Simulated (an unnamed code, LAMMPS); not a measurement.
# Glassy 70SiO2-16B2O3-7Na2O-7K2O (mol %) (146 atoms): atom by atom

146 atoms (31 Si, 14 B, 6 Na, 6 K, 89 O) placed at random at 2.25 g/cm³, melted at 3000 K for 20 ps at fixed volume with the Buckingham and Coulomb pair potential of Guillot and Sator (Geochim. Cosmochim. Acta 71, 1249 (2007)) with the boron terms of Wang et al. (J. Non-Cryst. Solids 498, 294 (2018)). Quenched from 3000 K to 300 K at 20 K/ps and fixed volume, held 10 ps at zero pressure.

This is the geometry as built. Method: Kohn-Sham DFT, PBE, PAW (set soft_2), plane waves (unnamed code); cutoff 420 eV, Γ point, fixed occupations; density 2.33 g/cm³.

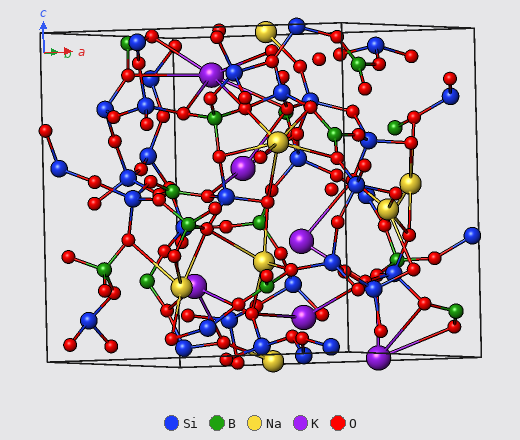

The structure (silicon blue, boron green, sodium yellow, potassium purple, oxygen red). Bonds to atoms that aren't drawn are left out. Some periodic images of atoms are drawn too.

Cell vectors (Å):

```
12.609 0.000 0.000
0.000 12.609 0.000
0.000 0.000 12.609
```

Positions (Å):

```
1 Si 7.497 1.312 10.874
2 Si 3.853 0.451 12.140
3 Si 7.507 8.485 9.903
4 Si 3.076 1.489 6.185
5 Si 7.696 5.353 10.177
6 Si 10.843 6.548 2.572
7 Si 8.091 12.298 6.337
8 Si 1.002 3.744 9.708
9 Si 0.301 0.839 7.416
10 Si 10.986 6.905 11.904
11 Si 0.589 8.669 8.010
12 Si 7.052 4.406 0.455
13 Si 6.521 0.509 1.113
14 Si 0.540 9.178 10.980
15 Si 11.830 11.987 10.010
16 Si 11.481 3.649 6.498
17 Si 2.276 7.837 0.593
18 Si 2.461 11.792 1.730
19 Si 10.438 3.574 3.552
20 Si 1.085 5.604 7.112
21 Si 11.548 0.762 0.240
22 Si 6.091 10.433 7.790
23 Si 5.296 11.494 3.003
24 Si 10.049 8.156 8.310
25 Si 10.432 9.406 3.228
26 Si 1.504 9.870 5.268
27 Si 3.405 2.159 9.740
28 Si 0.402 3.119 1.627
29 Si 12.396 12.491 4.663
30 Si 9.497 2.806 0.004
31 Si 6.128 3.408 6.196
32 B 1.439 5.055 12.249
33 B 5.593 0.990 5.116
34 B 9.958 5.159 8.492
35 B 1.762 1.608 3.505
36 B 8.573 1.542 2.677
37 B 9.227 12.555 8.896
38 B 4.526 10.237 5.373
39 B 0.808 7.825 3.201
40 B 12.361 10.854 1.745
41 B 9.542 11.787 3.803
42 B 3.529 4.250 6.493
43 B 11.434 4.197 11.122
44 B 5.870 3.078 9.213
45 B 4.738 12.426 9.631
46 Na 10.648 10.695 6.679
47 Na 11.285 7.049 5.616
48 Na 7.292 4.222 3.676
49 Na 5.103 9.863 0.036
50 Na 4.556 2.569 2.756
51 Na 8.596 2.849 8.200
52 K 7.259 7.974 1.615
53 K 3.643 5.869 2.882
54 K 4.458 6.073 10.956
55 K 7.330 7.748 4.528
56 K 5.341 6.866 7.367
57 K 9.186 10.617 0.051
58 O 6.087 3.187 12.570
59 O 6.346 5.116 1.739
60 O 3.345 1.713 11.370
61 O 7.333 5.305 11.776
62 O 3.127 10.162 5.255
63 O 1.869 6.379 12.521
64 O 9.105 8.849 9.461
65 O 11.626 3.268 2.476
66 O 9.366 8.121 6.817
67 O 11.772 12.003 1.191
68 O 0.776 4.350 0.649
69 O 11.048 11.919 3.832
70 O 5.379 11.498 8.777
71 O 2.541 5.210 6.418
72 O 12.579 4.881 6.150
73 O 6.416 11.656 1.814
74 O 9.116 4.829 9.564
75 O 11.465 0.405 11.257
76 O 11.910 8.170 11.480
77 O 6.922 0.541 5.683
78 O 4.693 12.301 10.986
79 O 11.544 8.795 8.184
80 O 7.263 6.825 9.597
81 O 1.909 2.472 9.369
82 O 4.506 0.718 6.094
83 O 6.629 4.259 9.586
84 O 7.386 1.508 2.006
85 O 9.120 0.308 3.026
86 O 7.205 0.430 12.231
87 O 4.876 4.500 6.278
88 O 1.691 4.428 11.003
89 O 3.872 11.195 2.212
90 O 1.822 0.734 6.851
91 O 4.011 0.831 9.006
92 O 9.438 7.000 11.609
93 O 0.450 1.205 4.034
94 O 5.728 2.423 4.962
95 O 8.629 2.373 11.294
96 O 1.688 8.964 12.189
97 O 2.255 0.496 2.670
98 O 10.843 3.255 5.081
99 O 5.120 10.048 6.589
100 O 10.365 11.805 9.245
101 O 1.219 8.755 9.523
102 O 10.441 4.245 7.557
103 O 2.646 12.078 0.090
104 O 9.910 7.867 2.909
105 O 0.188 1.778 0.681
106 O 11.700 5.559 11.143
107 O 10.232 5.182 3.238
108 O 11.158 9.293 4.671
109 O 6.239 1.868 9.937
110 O 1.140 10.864 1.928
111 O 0.950 7.149 7.473
112 O 1.025 9.646 6.795
113 O 5.294 0.263 3.902
114 O 7.426 11.019 7.104
115 O 1.578 7.908 2.055
116 O 8.577 3.856 0.778
117 O 12.330 6.987 3.281
118 O 8.947 0.352 7.581
119 O 10.354 6.512 8.493
120 O 5.288 10.402 4.167
121 O 4.449 3.355 9.439
122 O 8.369 0.319 9.872
123 O 6.623 9.182 8.684
124 O 0.906 4.820 8.508
125 O 0.089 0.110 8.859
126 O 6.874 9.016 11.256
127 O 3.867 8.010 0.760
128 O 3.175 2.985 6.859
129 O 0.785 11.248 4.753
130 O 12.376 2.436 7.192
131 O 9.262 10.465 3.212
132 O 11.058 6.639 0.952
133 O 11.985 0.140 6.246
134 O 1.609 2.837 2.639
135 O 7.570 4.070 5.964
136 O 2.669 1.895 4.622
137 O 12.044 3.386 10.155
138 O 6.138 2.819 7.727
139 O 9.024 11.835 5.151
140 O 10.063 1.403 0.622
141 O 9.094 2.694 3.297
142 O 4.899 0.734 0.742
143 O 1.243 8.554 4.347
144 O 12.421 10.631 10.648
145 O 10.860 3.540 12.184
146 O 11.533 9.764 2.043
```

Q: Give the force and the charge of every atom.

Columns: atom, q, fx, fy, fz (forces in eV/Å, q the Löwdin charge in e).

```
1 1.73 -1.410 0.883 -0.629
2 1.78 0.106 -0.357 0.470
3 1.68 0.885 -0.455 0.199
4 1.74 0.964 0.626 -2.939
5 1.72 -1.585 -0.590 1.221
6 1.74 1.826 1.399 -2.357
7 1.73 -2.030 0.233 -1.116
8 1.79 -1.893 0.847 0.559
9 1.77 -0.469 1.219 -2.250
10 1.67 -2.319 -1.547 0.380
11 1.77 -1.863 -0.988 0.052
12 1.61 -2.925 -3.166 -0.060
13 1.76 -1.108 1.578 -3.142
14 1.77 -0.928 -1.740 1.169
15 1.78 -1.805 1.360 0.448
16 1.78 2.828 -0.585 0.116
17 1.67 1.269 -0.194 -0.035
18 1.74 -1.522 2.800 0.919
19 1.79 1.126 -0.852 -1.419
20 1.77 0.453 -2.494 0.459
21 1.74 1.526 -0.131 2.158
22 1.78 2.015 1.577 2.118
23 1.75 -2.410 3.321 1.360
24 1.65 -2.766 -2.167 -2.876
25 1.65 3.932 0.219 4.038
26 1.78 -0.344 1.723 -1.847
27 1.78 3.131 -1.067 1.947
28 1.77 -0.363 -1.867 -0.232
29 1.72 -2.495 -0.130 -1.606
30 1.76 -0.628 0.254 -1.508
31 1.63 2.068 -0.777 2.779
32 0.65 -0.702 0.138 0.251
33 0.59 0.746 -1.264 1.884
34 0.64 0.419 3.482 1.288
35 0.59 -0.405 -0.998 0.567
36 0.62 1.725 -3.550 2.646
37 0.64 -0.277 -0.035 0.200
38 0.67 -1.724 0.524 -1.043
39 0.65 0.188 1.279 0.052
40 0.65 -0.233 0.900 0.120
41 0.60 1.710 1.554 0.577
42 0.63 0.208 -2.001 0.571
43 0.64 0.750 0.474 0.655
44 0.58 0.407 0.344 -1.259
45 0.66 -0.147 0.056 -2.246
46 0.81 -0.048 -0.464 -0.809
47 0.80 -0.464 0.901 0.042
48 0.77 0.301 -0.467 -0.229
49 0.81 -0.252 -0.035 -0.649
50 0.81 -0.157 -0.719 -0.108
51 0.84 -0.775 -0.136 -0.377
52 0.84 0.189 -0.607 -1.616
53 0.88 -0.009 -0.003 -0.457
54 0.88 0.260 -0.471 0.428
55 0.86 1.139 0.443 1.258
56 0.89 0.417 -0.087 0.514
57 0.87 0.073 0.050 -0.260
58 -0.91 0.445 0.353 0.874
59 -1.00 0.389 1.380 1.302
60 -0.79 -1.257 2.237 -0.993
61 -0.80 0.559 2.284 -1.724
62 -0.58 1.613 -0.346 0.191
63 -0.62 0.097 -1.927 -0.778
64 -0.78 -0.269 0.013 0.403
65 -0.79 -0.507 0.322 0.288
66 -0.95 0.278 0.526 0.995
67 -0.59 -0.513 0.137 -1.622
68 -0.58 0.949 1.270 -0.576
69 -0.65 1.660 0.814 1.282
70 -0.59 -0.720 0.626 1.141
71 -0.61 0.371 1.769 0.002
72 -0.81 -0.677 0.876 -0.304
73 -0.79 0.552 -2.233 0.535
74 -0.60 1.249 -1.208 -1.462
75 -0.78 0.685 -0.542 -0.183
76 -0.79 1.627 1.566 -0.806
77 -0.66 -0.703 0.618 0.040
78 -0.61 0.939 -2.386 -0.299
79 -0.81 2.041 1.011 0.252
80 -0.83 -0.386 0.798 -0.353
81 -0.77 -1.891 -0.038 -0.974
82 -0.64 -0.720 -0.371 0.438
83 -0.67 0.331 1.010 -0.301
84 -0.57 -0.596 1.456 0.231
85 -0.42 -1.623 1.669 -1.294
86 -0.79 0.152 -1.125 0.172
87 -0.65 -1.773 2.479 -0.936
88 -0.61 0.851 1.585 1.907
89 -0.80 1.522 -1.416 0.130
90 -0.77 -0.425 -0.682 1.448
91 -0.58 -0.550 -1.084 -0.085
92 -0.89 0.340 0.572 -0.227
93 -0.65 -0.594 -0.068 0.174
94 -0.69 -0.551 0.774 -1.568
95 -0.80 0.681 0.733 -0.456
96 -0.78 -1.359 1.532 -2.034
97 -0.66 0.826 -0.277 -1.073
98 -0.76 -0.246 0.246 0.403
99 -0.60 -1.326 -1.505 -1.461
100 -0.61 -0.112 -0.220 -0.526
101 -0.78 0.341 0.372 -0.205
102 -0.60 -1.454 0.128 1.174
103 -0.78 0.406 0.236 0.411
104 -0.84 -1.963 -1.307 -0.449
105 -0.78 -1.121 -0.633 -0.802
106 -0.59 -0.101 -0.391 0.100
107 -0.79 -0.542 1.241 0.643
108 -0.95 -0.539 -0.483 -0.550
109 -0.61 2.081 -1.138 1.397
110 -0.58 -0.961 -1.158 -0.357
111 -0.79 0.091 0.630 -0.701
112 -0.78 0.069 -0.249 1.754
113 -0.65 0.066 -0.089 -2.325
114 -0.81 0.308 -0.482 0.173
115 -0.59 -0.649 -0.358 1.397
116 -0.80 1.185 -0.267 1.559
117 -0.60 -0.583 -1.028 0.383
118 -0.63 1.214 0.277 0.880
119 -0.59 0.432 -2.021 -0.138
120 -0.63 0.634 -2.718 2.071
121 -0.66 -1.005 0.658 0.249
122 -0.58 0.045 -0.475 0.218
123 -0.82 -1.335 -0.612 -1.266
124 -0.80 0.653 0.007 0.440
125 -0.77 0.846 0.298 -0.250
126 -0.96 0.334 0.100 0.969
127 -0.97 -0.224 -0.460 -0.145
128 -0.59 -0.245 0.386 0.303
129 -0.79 2.023 -2.172 0.285
130 -0.78 -0.514 0.020 0.628
131 -0.69 -2.602 0.363 -1.345
132 -0.79 0.683 -0.673 1.351
133 -0.81 -0.420 -0.526 1.181
134 -0.69 1.166 0.339 0.590
135 -0.95 -0.553 0.987 -0.858
136 -0.68 0.252 0.326 -0.443
137 -0.60 0.558 0.274 -0.224
138 -0.69 0.050 -0.426 0.347
139 -0.65 0.823 -0.759 0.626
140 -0.77 0.283 -0.458 0.494
141 -0.61 -0.430 0.539 -0.728
142 -0.79 0.642 0.508 1.295
143 -0.60 0.023 -1.241 -0.799
144 -0.77 0.723 -0.415 0.339
145 -0.59 0.090 0.857 -0.889
146 -0.61 1.253 0.523 -1.327
```

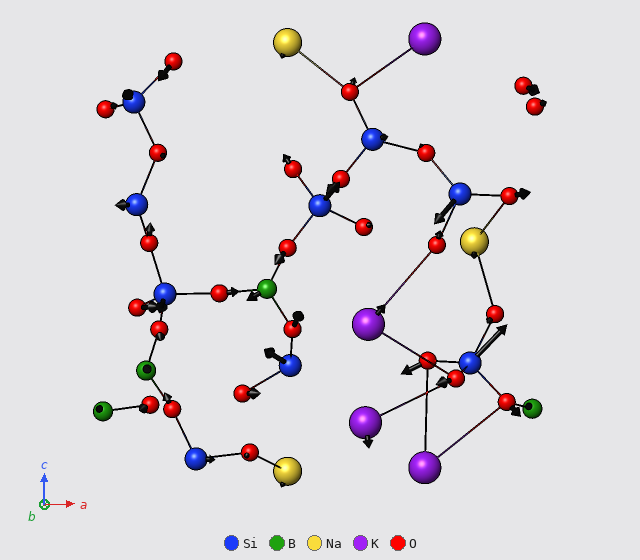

The forces as arrows, the longest 5.64 eV/Å. Drawn is a slice 4 Å thick, seen along the normal of the ac plane. Bonds to atoms that aren't drawn are left out.

The quench rate of 20 K/ps is many orders above laboratory rates, so the cell is likely richer in defects and strain than a real sample. The force components of 1.2 eV/Å r.m.s. hold both thermal displacement and the mismatch between the potential that made the cell and DFT. The network of bonds at the start is that of the classical potential that made the cell, and needn't be the one that DFT or experiment would give. Only the Γ point is sampled, in a cell whose shortest periodic width is 13 Å. The Löwdin charges lack the electrons that the projection spills, 0.061 e an atom on average.

The r.m.s. force component is 1.18 eV/Å; the longest force, 5.64 eV/Å, acts on Si25.

Run time: 37 s on 8 threads of Arm Neoverse V1, shared host (unnamed code, SCF and DOS, PBE, K6Na6Si31B14O89, 146 atoms, k-mesh 1×1×1, cutoff 420 eV).

[Logs are printed without paths, hosts, clocks, repeated set-up lines and the standing remarks that a program may print on its own settings, such as how far it seeks lower states.]

[Hosts, paths, dates, database ids (printed as entryN), source tags and the programs' standing remarks are cut or masked in the printed files.]
